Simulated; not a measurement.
# CHAlB+ (quintet): inputs that go wrong

2 inputs are run for CHAlB+ (quintet) as typed; the log has to tell whether the result can be used and what must change.

Program: an electronic-structure code, Gaussian basis. Level of theory: the settings change from run to run. These are calculated values, not measurements.

21 further runs of the same task are left out: 11 that didn't finish, 10 set aside as unsound or not needed. Runs told in other sessions of the task aren't counted.

### 1 The system

The geometry is a PBE0/def2-TZVP stationary point (not a proven minimum) of the parent state, kept for this charge and spin.

4 atoms, charge 1, spin multiplicity 5.

Atoms are counted from 1 here; the program's logs count them from 0.

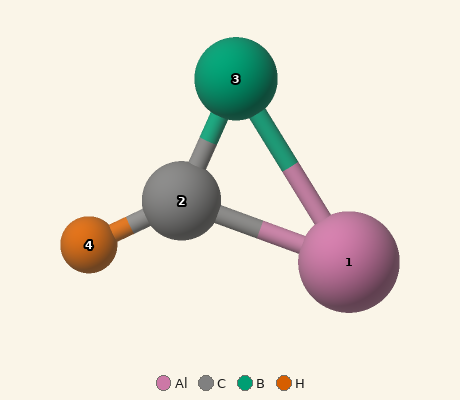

The geometry (aluminium pink, carbon grey, boron teal, hydrogen orange); atoms are numbered from 1 in the order of the file.

### 2 Attempt 1

Input file in.yaml:

```yaml
crystal:
  periodic: [false, false, false]
  atoms:
    - {symbol: Al, position_ang: [0.000000, 0.016173, 0.919434]}
    - {symbol: C, position_ang: [0.000000, 0.565027, -0.875065]}
    - {symbol: B, position_ang: [0.000000, -0.810360, -1.194541]}
    - {symbol: H, position_ang: [0.000000, 1.525932, -1.372524]}
basis:
  gaussian: {orbitals: cc-pVDZ, fitting: {mean_field: def2-universal-jkfit}}
total_charge: 1
magnetization: {spin_polarized: false, initial_magnetization: 4}
hamiltonian: {xc: {name: PBE}}
correlation: {method: CCSDT(Q), electrons: outside_noble_gas}
scf: {lower_state_search: light}
```

Launch:

```
$ dft run in.yaml --threads 1 --pin off --events-out ev --progress --plain --max-ram 2393MiB
```

The program printed:

```text
Error: YAML parse error: error: line 13 column 23: unknown variant `CCSDT(Q)`, expected one of mp2, rpa, ccsd, ccsd_t, bccd, bccd_t, ccsdt, ccsdt_q, ccsdt_q_b, ccsdtq, fci, sc_nevpt2, fic_nevpt4_sd, fic_mrcisd_q, fic_mrcisd_q_relaxed
  --> <input>:13:23
   |
11 | magnetization: {spin_polarized: false, initial_magnetization: 4}
12 | hamiltonian: {xc: {name: PBE}}
13 | correlation: {method: CCSDT(Q), electrons: outside_noble_gas}
   |                       ^ unknown variant `CCSDT(Q)`, expected one of mp2, rpa, ccsd, ccsd_t, bccd, bccd_t, ccsdt, ccsdt_q, ccsdt_q_b, ccsdtq, fci, sc_nevpt2, fic_nevpt4_sd, fic_mrcisd_q, fic_mrcisd_q_relaxed
14 | scf: {lower_state_search: light}
   |
```

It took 0.03 s on 1 thread of Intel Xeon at 2.60GHz, shared host.

Diagnosis: The run was refused. The method's name isn't one that the program knows. To mend it, name one from the list in the message.

### 3 Attempt 2

Input file in.yaml:

```yaml
crystal:
  periodic: [false, false, false]
  atoms:
    - {symbol: Al, position_ang: [0.000000, 0.016173, 0.919434]}
    - {symbol: C, position_ang: [0.000000, 0.565027, -0.875065]}
    - {symbol: B, position_ang: [0.000000, -0.810360, -1.194541]}
    - {symbol: H, position_ang: [0.000000, 1.525932, -1.372524]}
basis:
  gaussian: {orbitals: "6-31G*", point_charges: [{charge: -1.00, position_ang: [4.644, -0.704, -0.196]}]}
total_charge: 1
magnetization: {spin_polarized: false, initial_magnetization: 4}
correlation: {active_space: {window: {electrons: 4, orbitals: 1}}}
scf: {lower_state_search: full}
```

Same command.

The program printed:

```text
Functional definition: HF
  name "HF"
  cite "Fock, Z. Phys. 61, 126 (1930) doi:10.1007/BF01340294"
  parent pbe
  exchange = exact_x
  correlation = 0
480 factors; integrals over basis functions are off by at most 9.6e-4 eV
mean field evaluation 1: about -8288.0756 eV, gradient 2.5e1 eV
mean field evaluation 2: about -8288.1307 eV, gradient 2.5e1 eV
mean field evaluation 4: about -8291.0690 eV, gradient 3.7e0 eV
mean field evaluation 8: about -8291.2199 eV, gradient 2.7e-1 eV
mean field evaluation 16: about -8285.0057 eV, gradient 2.9e1 eV
mean field evaluation 32: about -8176.1229 eV, gradient 1.8e2 eV
mean field evaluation 64: about -8224.9176 eV, gradient 1.2e2 eV
mean field evaluation 96: about -8291.2148 eV, gradient 8.7e-1 eV
mean field evaluation 128: about -8291.2227 eV, gradient 5.6e-3 eV
mean field evaluation 160: about -8291.2227 eV, gradient 2.7e-3 eV
mean field -8291.22265556 eV, -304.6968125994 hartree, gradient 1.9e-6 eV, S^2 6.000000; 6 other end points of the search recorded, 0 dependent functions left out
reference -8291.22265556 eV, -304.6968125994 hartree; 14, 10 occupied and 37, 41 virtual orbitals, 480 factors
Error: 4 electrons in 1 orbitals form no window around the highest filled level of the reference
```

Wall time 1.3 s (1 thread of Intel Xeon at 2.60GHz, shared host).

Diagnosis: The run stopped with an error. The active window can't be built from these electrons and orbitals. To mend it, choose counts that fit the spin, the electrons and the basis.

### 4 How the runs ended

```
attempt               level                ended                                                               cause    time
      1  'CCSDT(Q)'/cc-pVDZ              refused                  the method's name isn't one that the program knows  0.03 s
      2  CASSCF(4,1)/6-31G*  stopped by an error  the active window can't be built from these electrons and orbitals   1.3 s
```

1 refused, 1 stopped by an error.
